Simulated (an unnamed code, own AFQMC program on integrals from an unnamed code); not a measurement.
# C2H5S+ (singlet): AFQMC on the coupled-cluster ladder as a vertical ion, def2-TZVP, part 2 of 2

unnamed code, Gaussian basis, and an in-house AFQMC program on its integrals; all values are calculated; def2-TZVP, frozen cores.

### Step 11. Phaseless AFQMC, CISD trial on RHF

It reads the integrals that the CCSD(T) run on this determinant wrote.

Started as:

```bash
$ afqmc ham --method phaseless --trial cisd --walkers 1900 --populations 20 --least-time 60 --time-step 0.005 --steps-per-block 50 --equilibration-blocks 28 --max-blocks 4000 --target-error 0.00026 --factor-cut 1e-05 --seed 5387 --release-times 0.24,0.51,0.99,1.5 --release-step 0.03 --release-every 4 --taylor-order 6
```

The log of the run:

```text
orbitals 122  electrons 9 9  factors 865 of 866
reference energy -475.91468602 Eh
CCSD correlation -0.52866450 Eh in 13 cycles, weight of the determinant in the CISD state 0.7978
energy of the start -476.443350 Eh
 block  time / (1/Eh)  mean weight  energy / Eh
     1     0.250  0.9992  -476.429729
     2     0.500  1.0003  -476.438676
     3     0.750  1.0004  -476.448692
     4     1.000  1.0004  -476.456568
     5     1.250  0.9999  -476.459890
     6     1.500  1.0000  -476.463799
     7     1.750  1.0001  -476.465931
     8     2.000  0.9998  -476.466349
     9     2.250  1.0001  -476.467429
    10     2.500  0.9999  -476.470246
    11     2.750  0.9995  -476.469735
    16     4.000  0.9997  -476.470468
    21     5.250  0.9998  -476.471374
    26     6.500  0.9998  -476.470892
    31     7.750  0.9994  -476.469376
    36     9.000  1.0007  -476.470943
    41    10.250  1.0008  -476.471504
    46    11.500  0.9996  -476.470850
    51    12.750  1.0003  -476.472403
    56    14.000  1.0008  -476.470322
    61    15.250  1.0001  -476.471259
    66    16.500  0.9999  -476.473470
    71    17.750  1.0001  -476.475896
    76    19.000  1.0001  -476.471963
    81    20.250  0.9993  -476.470320
    86    21.500  1.0000  -476.470873
    91    22.750  1.0005  -476.470571
    96    24.000  1.0012  -476.472473
   101    25.250  1.0003  -476.470171
   106    26.500  0.9998  -476.470564
   111    27.750  1.0007  -476.467475
   116    29.000  1.0000  -476.471410
   121    30.250  0.9999  -476.472271
   126    31.500  1.0008  -476.470908
   131    32.750  1.0002  -476.471830
   136    34.000  0.9999  -476.469973
   141    35.250  0.9998  -476.470987
   146    36.500  0.9998  -476.473122
   151    37.750  0.9996  -476.469454
   156    39.000  0.9996  -476.469212
   161    40.250  1.0004  -476.468237
   166    41.500  1.0000  -476.472398
   171    42.750  1.0005  -476.472447
   176    44.000  0.9999  -476.468108
   181    45.250  1.0002  -476.470562
   186    46.500  0.9997  -476.469654
   191    47.750  1.0001  -476.472015
   196    49.000  0.9998  -476.471505
error from the spread of 20 populations
released: time / (1/Eh)  energy / Eh  error  mean overlap
  0.24  -476.471078  0.000298  0.9961
  0.51  -476.471413  0.000304  0.9942
  0.99  -476.471073  0.000311  0.9961
  1.50  -476.471492  0.000326  0.9890
energy -476.470886 +/- 0.000342 Eh
```

Energy -12965.4333 ± 0.0093 eV. Caveats: constraint bias not in the error.

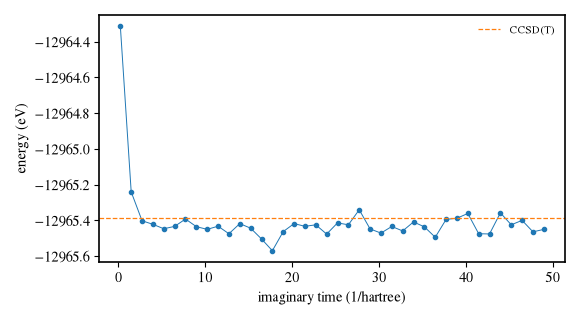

Block energies along the walk.

### Step 12. UHF

in.yaml

```yaml
crystal:
  periodic: [false, false, false]
  atoms:
    - {symbol: C, position_ang: [-0.782728, 1.099894, -0.711409]}
    - {symbol: S, position_ang: [0.845345, 0.630672, -0.473561]}
    - {symbol: C, position_ang: [0.656159, -0.883973, 0.486525]}
    - {symbol: H, position_ang: [-1.584590, 0.690788, -0.093068]}
    - {symbol: H, position_ang: [-0.951949, 1.990246, -1.318225]}
    - {symbol: H, position_ang: [0.131475, -0.685001, 1.432737]}
    - {symbol: H, position_ang: [1.666258, -1.252963, 0.710151]}
    - {symbol: H, position_ang: [0.112031, -1.646762, -0.088850]}
basis:
  gaussian: {orbitals: def2-TZVP}
total_charge: 1
magnetization: {spin_polarized: true, initial_magnetization: 0}
hamiltonian: {xc: hf}
output: {orbitals: {seedname: orbitals}}
```

Started as:

```bash
$ dft run in.yaml --threads 1 --pin off --events-out ev --progress --plain --max-ram 16896MiB --backend cuda --devices 0, --max-vram 18GiB
```

The log of the run:

```text
Functional definition: HF
  name "HF"
  cite "Fock, Z. Phys. 61, 126 (1930) doi:10.1007/BF01340294"
  parent pbe
  exchange = exact_x
  correlation = 0
1008 factors; their error is unknown
mean field evaluation 1: about -12947.5262 eV, gradient 2.2e1 eV
mean field evaluation 2: about -12949.6839 eV, gradient 9.5e0 eV
mean field evaluation 4: about -12950.1701 eV, gradient 8.1e-1 eV
mean field evaluation 8: about -12950.1774 eV, gradient 1.9e-1 eV
mean field evaluation 16: about -12950.3513 eV, gradient 9.1e-1 eV
mean field evaluation 32: about -12950.3704 eV, gradient 7.8e-1 eV
mean field -12950.40871227 eV, -475.9187420736 hartree, gradient 2.4e-5 eV, S^2 0.410568; 1 other end points of the search recorded, 0 dependent functions left out
reference -12950.40871227 eV, -475.9187420736 hartree; 16, 16 occupied and 113, 113 virtual orbitals, 1008 factors
Total energy: -12950.40871227 eV, -475.9187420736 hartree
```

Wall time 2 s (1 × NVIDIA H100 80GB HBM3 with 1 thread of AMD EPYC 7R13 (Zen 3), shared host); peak host memory 2.3 GiB.

From the report: ⟨S²⟩ of the determinant 0.411 (pure singlet: 0.00).

### Step 13. CCSD(T) on UHF

in.yaml, as its differences from that of step 12:

```diff
@@ -15,3 +15,2 @@
 magnetization: {spin_polarized: true, initial_magnetization: 0}
-hamiltonian: {xc: hf}
-output: {orbitals: {seedname: orbitals}}
+correlation: {method: ccsd_t, electrons: outside_noble_gas, hamiltonian_folder: ham}
```

Same command.

The log of the run:

```text
Functional definition: HF
  name "HF"
  cite "Fock, Z. Phys. 61, 126 (1930) doi:10.1007/BF01340294"
  parent pbe
  exchange = exact_x
  correlation = 0
866 factors; integrals over basis functions are off by at most 1.3e-3 eV
mean field evaluation 1: about -12947.6488 eV, gradient 2.2e1 eV
mean field evaluation 2: about -12947.6543 eV, gradient 2.2e1 eV
mean field evaluation 4: about -12950.2455 eV, gradient 2.1e0 eV
mean field evaluation 8: about -12950.2983 eV, gradient 3.8e-3 eV
mean field evaluation 16: about -12950.3147 eV, gradient 1.6e0 eV
mean field evaluation 32: about -12950.2982 eV, gradient 6.1e-2 eV
mean field evaluation 64: about -12941.1246 eV, gradient 1.5e1 eV
mean field -12950.40879499 eV, -475.9187451134 hartree, gradient 4.7e-6 eV, S^2 0.410570; 3 other end points of the search recorded, 0 dependent functions left out
determinant -12950.40879499 eV, -475.9187451134 hartree, with singles and doubles -12964.73827513 eV, -476.4453437958 hartree
determinant -12950.29834132 eV, -475.9146860161 hartree, with singles and doubles -12964.80237189 eV, -476.4476993084 hartree
7 core orbitals not correlated: weight in the atoms' cores, before any rotation towards them, 1.000 or more for the frozen orbitals, at most 0.000 for the correlated occupied ones
reference -12950.40879499 eV, -475.9187451134 hartree; 9, 9 occupied and 113, 113 virtual orbitals, 866 factors
second order -12.66764822 eV of doubles, -0.00000000 eV of singles
cycle   1  -14.18642525 eV  change   -8.3e-1 eV  update   2.7e-2
cycle   2  -14.21857756 eV  change   -3.2e-2 eV  update   7.6e-3
cycle   3  -14.22013958 eV  change   -1.6e-3 eV  update   4.2e-3
cycle   4  -14.22782165 eV  change   -7.7e-3 eV  update   2.7e-3
cycle   5  -14.23468385 eV  change   -6.9e-3 eV  update   1.7e-3
cycle   6  -14.23857371 eV  change   -3.9e-3 eV  update   6.8e-4
cycle   7  -14.23986271 eV  change   -1.3e-3 eV  update   2.3e-4
cycle   8  -14.24017430 eV  change   -3.1e-4 eV  update   8.4e-5
cycle   9  -14.24016491 eV  change    9.4e-6 eV  update   3.3e-5
cycle  10  -14.24017419 eV  change   -9.3e-6 eV  update   1.5e-5
perturbative correction -0.68419903 eV, -0.0251438507 hartree
Total energy: -12965.33316821 eV, -476.4672057134 hartree
```

Run time: 5.5 s. Hardware: 1 × NVIDIA H100 80GB HBM3 with 1 thread of AMD EPYC 7R13 (Zen 3), shared host; peak host memory 2.3 GiB.

From the report: ⟨S²⟩ of the determinant 0.411 (pure singlet: 0.00); correlation -14.9244 eV; T1 0.055; largest double amplitude 0.14.

This run also writes the integrals to the folder ham.

### Step 14. Phaseless AFQMC, CISD trial on UHF

It reads the integrals that the CCSD(T) run on this determinant wrote.

Started as:

```bash
$ afqmc ham --method phaseless --trial cisd --walkers 1900 --populations 20 --least-time 60 --time-step 0.005 --steps-per-block 50 --equilibration-blocks 28 --max-blocks 4000 --target-error 0.00026 --factor-cut 1e-05 --start spin_pure --seed 5387 --release-times 0.24,0.51,0.99,1.5 --release-step 0.03 --release-every 4 --taylor-order 6
```

The log of the run:

```text
orbitals 122  electrons 9 9  factors 865 of 866
reference energy -475.91874511 Eh
CCSD correlation -0.52331725 Eh in 15 cycles, weight of the determinant in the CISD state 0.7278
energy of the start -476.373327 Eh
 block  time / (1/Eh)  mean weight  energy / Eh
     1     0.250  0.9999  -476.402618
     2     0.500  1.0007  -476.426058
     3     0.750  1.0007  -476.442634
     4     1.000  1.0005  -476.454163
     5     1.250  0.9999  -476.458603
     6     1.500  1.0001  -476.463036
     7     1.750  1.0001  -476.465404
     8     2.000  0.9998  -476.467177
     9     2.250  1.0001  -476.468944
    10     2.500  0.9999  -476.471878
    11     2.750  0.9995  -476.471102
    13     3.250  1.0009  -476.466646
    15     3.750  1.0001  -476.473220
    17     4.250  1.0002  -476.472948
    19     4.750  0.9996  -476.472476
    21     5.250  0.9998  -476.473676
    23     5.750  0.9997  -476.469480
    25     6.250  0.9995  -476.471928
    27     6.750  1.0003  -476.466694
    29     7.250  1.0001  -476.468810
    31     7.750  0.9994  -476.469659
    33     8.250  0.9995  -476.474725
    35     8.750  0.9995  -476.469784
    37     9.250  1.0002  -476.470620
    39     9.750  0.9995  -476.471508
    41    10.250  1.0008  -476.471699
    43    10.750  0.9998  -476.472326
    45    11.250  0.9995  -476.474238
    47    11.750  1.0000  -476.470444
    49    12.250  1.0006  -476.473444
    51    12.750  1.0004  -476.472310
    53    13.250  1.0006  -476.470534
    55    13.750  1.0006  -476.467635
    57    14.250  0.9999  -476.474952
    59    14.750  1.0003  -476.469158
    61    15.250  1.0001  -476.470740
    63    15.750  1.0005  -476.474992
    65    16.250  0.9999  -476.472563
    67    16.750  0.9999  -476.473279
    69    17.250  0.9998  -476.471899
    71    17.750  1.0000  -476.473672
    73    18.250  1.0001  -476.471274
    75    18.750  0.9992  -476.471927
    77    19.250  1.0000  -476.470837
    79    19.750  1.0004  -476.473097
error from the spread of 20 populations
released: time / (1/Eh)  energy / Eh  error  mean overlap
  0.24  -476.471133  0.000537  0.9954
  0.51  -476.471055  0.000582  0.9952
  0.99  -476.470677  0.000656  0.9969
  1.50  -476.472667  0.001237  0.9681
energy -476.471470 +/- 0.000658 Eh
```

Energy -12965.4492 ± 0.0179 eV. Caveats: constraint bias not in the error; error above the target.

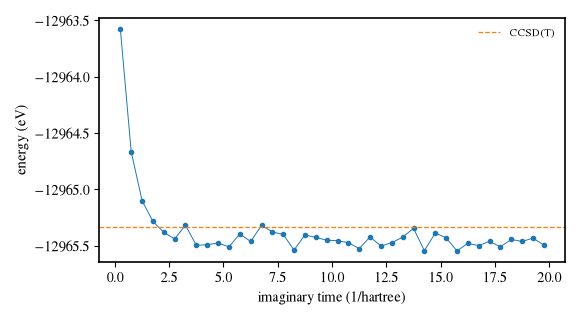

Block energies along the walk.

### Step 15. AFQMC on the ladder

On the RHF determinant, counted from CCSD(T) (a yardstick, not exact):

| level | energy (eV) | from CCSD(T) (meV) | statistical error (meV) |
| --- | --- | --- | --- |
| HF | -12950.2983 | +15087.9 |  |
| MP2 | -12963.5120 | +1874.2 |  |
| CCSD | -12964.6840 | +702.2 |  |
| CCSD(T) | -12965.3862 | 0.0 |  |
| Phaseless AFQMC, CISD trial, step 0.005, 1900 walkers | -12965.4333 | -47.1 | 9.3 |

On the UHF determinant, counted from CCSD(T) (a yardstick, not exact):

| level | energy (eV) | from CCSD(T) (meV) | statistical error (meV) |
| --- | --- | --- | --- |
| HF | -12950.4088 | +14924.4 |  |
| MP2 | -12963.0764 | +2256.7 |  |
| CCSD | -12964.6490 | +684.2 |  |
| CCSD(T) | -12965.3332 | 0.0 |  |
| Phaseless AFQMC, CISD trial, step 0.005, 1900 walkers | -12965.4492 | -116.0 | 17.9 |

The functionals' totals stand on their own zeros and serve differences with other points: PBE -12975.773 eV; r2SCAN -12981.236 eV; PBE0 -12976.833 eV; B3LYP -12984.006 eV; wB97M-V -12981.373 eV; B2PLYP -12977.739 eV.

### Step 16. What came out

The summary covers parts 1 to 2.

| quantity | value |
| --- | --- |
| Phaseless AFQMC, CISD trial on RHF from CCSD(T) | -47.1 ± 9.3 meV |
| Phaseless AFQMC, CISD trial on UHF from CCSD(T) | -116.0 ± 17.9 meV |

On RHF the phaseless walk with the CISD trial lies -47.1 meV from CCSD(T), 5 times its error bar. On UHF the phaseless walk with the CISD trial lies -116.0 meV from CCSD(T), 6 times its error bar. Error bars are statistical and leave out the constraint, the time step and what remains of the start.
